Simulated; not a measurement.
# Tl_Zn in ZnO (P6_3mc), charge +1, part 2 of 2

Wanted: the geometry of Tl_Zn at charge +1 in ZnO (P6_3mc), and the states that it brings. We take a cell of 72 host atoms with 1 Zn taken out and 1 Tl put in.

Plane-wave PAW DFT, r2SCAN; relaxation and single points of a defect supercell at fixed charge in a uniform background.

So far: The starting structure; Geometry, r2SCAN.

### 3. Levels and charges at this geometry

Level of this step: plane-wave PAW DFT, r2SCAN; single point of a charged defect supercell on the structure relaxed with r2SCAN; PAW set soft_1.

Defect states can disperse in a cell of this size, so the energy is taken again at a 2×2×2 shifted mesh, on the relaxed structure. This run also reports how far each state near the gap is spread.

The sampling is now a 2×2×2 shifted mesh.

The input, qp1.point/input.yaml:

```yaml
crystal:
  checkpoint: "../qp1.relax.run"
  host: checkpoint
total_charge: 1
basis:
  ecutwfc: 500
  xc_grid: 2
hamiltonian:
  xc: r2scan
  pseudopotentials: { kind: paw, paw: { folder: soft_1 } }
kpoints:
  mp_grid: { grid: [2, 2, 2], shift: [0.5, 0.5, 0.5] }
scf:
  occupations: { method: fermi_dirac, width: 0.01 }
  max_iter: 60
output:
  forces: true
  eigenvalues: true
  charged_corrections:
    epsilon: [5.3, 5.3, 5.34]
    static_epsilon: [10.07, 10.07, 10.93]
    defect_position: [0.444444, 0.555556, 0.500209]
  eigenstates: { localisation: true }
  populations: true
  band_densities: [{ bands: [v1, v1] }, { bands: [c1, c1] }]
  write_density: true
  write_potential: true
  volumetric_format: npy
checkpoint:
  read: "../qp1.relax.run"
  write: "../qp1.point.run"
  compress: false
  write_wavefunctions: false
  write_every: 100000
```

The run is started by

```sh
$ dft run input.yaml --threads 4 --pin off --max-ram 15073MiB --backend cpu --events-out ev --progress --plain --runs-dir out
```

Numbers of over 12 decimals in the logs are rounded to 6 here.

Output:

```text
[...]
crystal.checkpoint: the structure is that of <dir>, a `relax` run, at its step 9: its result, under r2scan at a charge of 1 e; 72 atoms read, 0 with a starting moment; crystal.structure_sha256 for this input is
[...]
Crystal: 72 atoms, lattice volume = 850.248 Å³
Basis set: ecut = 500 eV, 21561 PW (Γ), exchange–correlation on 144×144×160 points (8 copies of the dense FFT grid, shifted against one another)
Bands: 396, of which v1, the nominal top of the filled ones, is band 324 counted from 1 (323 counted from 0)
Symmetry: 1 space group operations
[...]
k-points: 4 of 8 (time reversal used)
[...]
Stability of the state it starts from, as read at its close in the unpolarized treatment: not read negative (Ritz values of 1 − χ₀K, real part plus size of imaginary part, from 1.1 to 1.3, by its mixing steps under no symmetry)
[...]
SCF iter   8: F=-148357.989327 eV  HF=-148357.989327 eV  |F-HF|=1.37e-9  |Δ(HF+E_count)|=   2.09e-8  Δρ=8.36e-7  dr2=7.55e-9  dr2_τ=2.82e-10  ethr=1.54e-11  ⟨swp⟩=8.5  Hψ=9767  notcnv=0
SCF 1 converged in 8 iterations: F = -148357.989327 eV  dr2 = 7.55e-9
[...]
SCF converged after 8 iterations
Free energy (F): -148357.989327 eV
[...]
Internal energy: -148357.989327 eV  (E = F + TS)
E sigma→0 (E₀):  -148357.989327 eV
Fermi energy:    7.904287 eV
[...]
--- Forces (eV/Å), atoms counted from 1 ---
  atom   1  Zn    -0.01323832     0.00439059     0.01021443
  atom   2  Zn     0.00878443    -0.00711710     0.00877553
  [... 8 atoms left out ...]
  atom  11  O      0.00198126     0.05359278    -0.02246468
  [... 18 atoms left out ...]
  atom  30  Zn     0.00792447    -0.00561760     0.00620103
  [... 2 atoms left out ...]
  atom  33  Zn    -0.00498025     0.00280230     0.00602171
  [... 1 atom left out ...]
  atom  35  O      0.01263996    -0.00821765    -0.01304625
  atom  36  O     -0.00063970     0.00059035     0.00119236
  [... 1 atom left out ...]
  atom  38  Tl     0.01111520    -0.00709567     0.01030644
  [... 1 atom left out ...]
  atom  40  O      0.00193680    -0.00220314     0.00731766
  [... 2 atoms left out ...]
  atom  43  O     -0.04742153    -0.02741498    -0.02382649
  [... 18 atoms left out ...]
  atom  62  Zn     0.01079138    -0.00262354     0.00664261
  [... 7 atoms left out ...]
  atom  70  Zn     0.01749915     0.00036994     0.01108711
  [... 2 atoms left out ...]
  max |Σ_I F_I| component: 2.86e-2 eV/Å
[...]
F Makov-Payne    = n/a  (the rows are of the electrons' constant alone; dft place-levels tells what screens the charge)
[...]
--- Band table (eV) ---
[...]
[... further k-points left out ...]
--- Löwdin populations: 72 sites ---
  site symbol       q [e]
     0     Zn     10.5104
     1     Zn     10.5136
  [... 8 atoms left out ...]
    10      O      7.0871
  [... 18 atoms left out ...]
    29     Zn     10.5018
  [... 2 atoms left out ...]
    32     Zn     10.5026
  [... 1 atom left out ...]
    34      O      7.0897
    35      O      7.2860
  [... 1 atom left out ...]
    37     Tl     12.2102
  [... 1 atom left out ...]
    39      O      7.0933
  [... 2 atoms left out ...]
    42      O      7.0872
  [... 18 atoms left out ...]
    61     Zn     10.5018
  [... 7 atoms left out ...]
    69     Zn     10.5015
  [... 2 atoms left out ...]
  spilling = 0.008863 (of n_electrons = 648.000000)
--- Band densities, each state counted as filled ---
  window                                       electrons  max residual (eV)  cut levels
  bands: [v1, v1]                               2.000000             2.5e-9           0
  bands: [c1, c1]                               2.000000             1.0e-4           0
```

The job ended after 3 min (4 threads of Arm Neoverse V2, shared host; peak memory 7.4 GiB).

Reading the cycles: dr2 is the Hartree energy of the density residual (eV), the measure of convergence; HF is the Harris–Foulkes estimate of the energy, which meets the free energy F at convergence.

Under r2SCAN at a 2×2×2 shifted mesh the largest force component on this structure is 0.05 eV/Å.

States next to the filling edge at the first k-point, on the run's own zero (eigenstates.tsv). The participation number counts the atoms that a state is spread over, of 72; bands count from 0.

| spin | band | energy (eV) | occupation | participation | largest share on | share |
| --- | --- | --- | --- | --- | --- | --- |
| both | 318 | 6.679 | 2.00 | 56.5 | O4 | 0.03 |
| both | 319 | 6.728 | 2.00 | 49.5 | O63 | 0.04 |
| both | 320 | 6.735 | 2.00 | 55.1 | O15 | 0.03 |
| both | 321 | 6.743 | 2.00 | 54.3 | O31 | 0.04 |
| both | 322 | 6.880 | 2.00 | 57.0 | O51 | 0.03 |
| both | 323 | 6.957 | 2.00 | 55.2 | O55 | 0.03 |
| both | 324 | 9.053 | 0.00 | 11.8 | Tl38 | 0.22 |
| both | 325 | 10.032 | 0.00 | 59.9 | Tl38 | 0.05 |
| both | 326 | 10.631 | 0.00 | 59.4 | Zn29 | 0.03 |
| both | 327 | 10.788 | 0.00 | 58.5 | Zn34 | 0.04 |
| both | 328 | 11.238 | 0.00 | 56.7 | O55 | 0.03 |

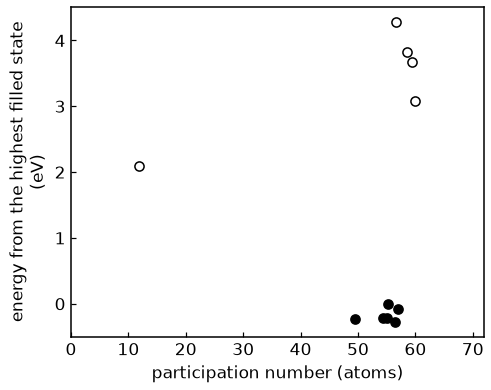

States next to the filling edge at the first k-point: energy against spread. Filled marks are occupied, open marks empty.

Under r2SCAN at the first k-point of a 2×2×2 shifted mesh, the highest filled state is spread over 55 of 72 atoms, and the lowest empty one, 2.10 eV above it, is spread over 12 of 72 atoms.

Valence electrons by atom (Löwdin), nearest atoms first, with the excess over far atoms of the same element, which can also hold differences between inequivalent host sites (the log counts sites from 0):

```
atom  distance from the centre (Å)  electrons  excess
Tl38                          0.02     12.210       -
 O35                          2.13      7.090  -0.221
 O40                          2.15      7.093  -0.217
 O43                          2.15      7.087  -0.223
 O11                          2.15      7.087  -0.223
 O36                          3.16      7.286  -0.024
Zn62                          3.29     10.502  -0.012
Zn30                          3.29     10.502  -0.012
```

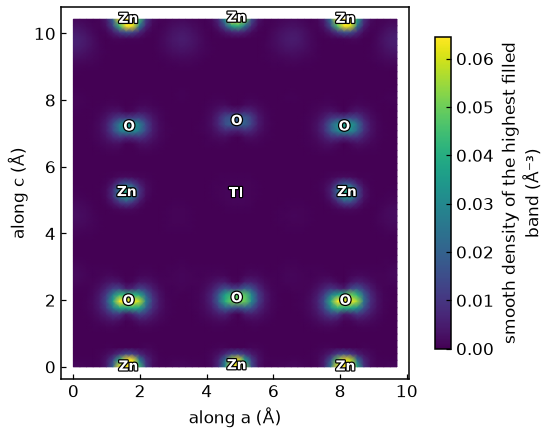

Smooth density of the highest filled band in the ac plane at fractional y = 0.556, through the centre, with atoms of Zn and O and Tl within 0.45 Å of it.

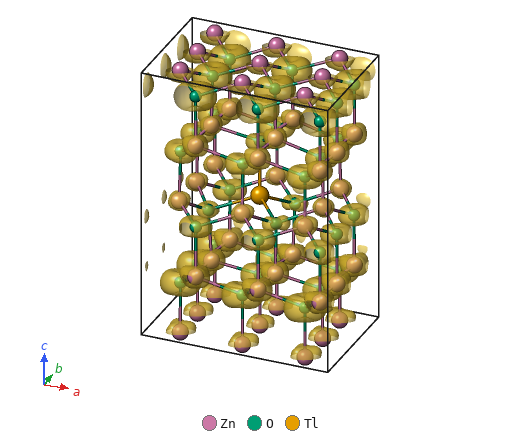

Surface of smooth density of the highest filled band = 0.0081 Å⁻³, which holds about 70 % of the integral of its size.

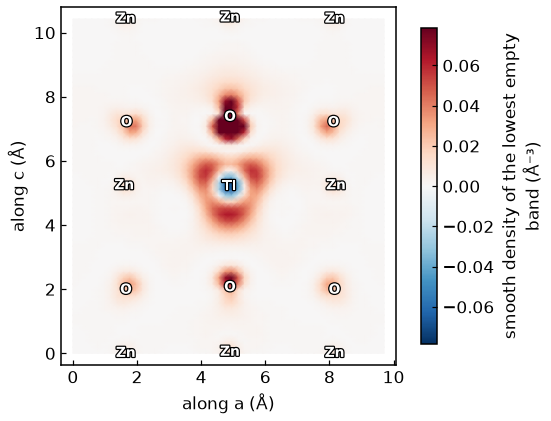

Smooth density of the lowest empty band in the ac plane at fractional y = 0.556, through the centre, with atoms of Zn and O and Tl within 0.45 Å of it.

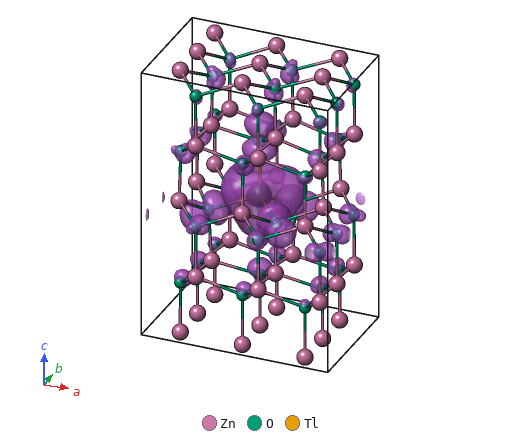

Surfaces of smooth density of the lowest empty band = ±0.012 Å⁻³, which hold about 50 % of the integral of its size. The two colours are the two signs.

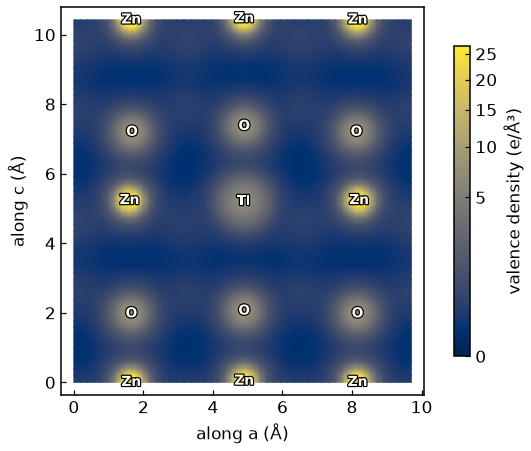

Valence density in the ac plane at fractional y = 0.556, through the centre, with atoms of Zn and O and Tl within 0.45 Å of it. It is the smooth field of the valence electrons, not physical close to the nuclei. The colour scale is stretched toward low values.

From the caveats of place-levels on the r2SCAN run of this state at a 2×2×2 shifted mesh, each cut to its opening words:

- charge +1: it parts from the run at its places by a charge that spreads by about 1.6 Å along one vector (1.5 Å or more is wide), by its potential at epsilon [5.3, 5.3, [...]
- charge +1: its displacements don't fall off away from the defect: farther atoms stand 0.021 Å off the host's places

### 4. Summary of results

```yaml
charge: +1
total_moment: none, the run has no spin polarisation
energy_gained_in_the_first_finished_relaxation_of_this_state_as_set_up: 2.55 eV, from the randomly displaced start
largest_displacement_from_the_ideal_sites: 0.18 Å
neighbours_of_tl38: O 2.14, O 2.14, O 2.14, O 2.16, O 3.15, Zn 3.29, Zn 3.29, Zn 3.29, Zn 3.29, Zn 3.30, Zn 3.31, Zn 3.31, Zn 3.31, Zn 3.31 Å
move_of_tl38_off_its_site: 0.02 Å
highest_filled_state_at_the_first_k_point: spread over 55 of 72 atoms
lowest_empty_state_at_the_first_k_point: 2.10 eV above it, spread over 12 of 72 atoms
```

**Reading.** At charge +1 the cell relaxes by 2.55 eV from its start (a figure that depends in part on that start) in its first finished relaxation; after the last one (r2SCAN) atoms stand up to 0.18 Å from the ideal sites; at the first k-point the highest filled state is spread over 55 of 72 atoms and the lowest empty one lies 2.10 eV above it. place-levels (r2SCAN) holds charge +1 at 0 μB (lowest) and 2 μB (1.57 eV over the lowest), and puts (+1/0) at 1.37 eV above the valence top, with a gap of 1.23 eV. The energy fell by 2.550 eV from the randomly displaced start; against the sites as typed, O11 ends farthest off, by 0.18 Å, once the mean shift is taken out. Against a neutral run at the same places, place-levels reads the difference in charge as wide (1.63 Å where it is widest against the cell, wide from 1.46 Å); the carrier so read can be that of either run. What this leaves open: r2SCAN makes the gap too small and tends to spread out bound carriers; spin–orbit coupling, which can matter with heavy atoms, is left out.

[Logs are printed without paths, hosts, clocks, repeated set-up lines and the standing remarks that a program may print on its own settings, such as how far it seeks lower states.]

[Hosts, paths, dates, database ids (printed as entryN), source tags and the programs' standing remarks are cut or masked in the printed files.]

[A defect's name tells the site on which it was built; relaxed atoms can leave that site.]

[For some hosts the program warned that the k-mesh of the response run may be too coarse for force constants and the static dielectric constant; such warnings are not shown here.]
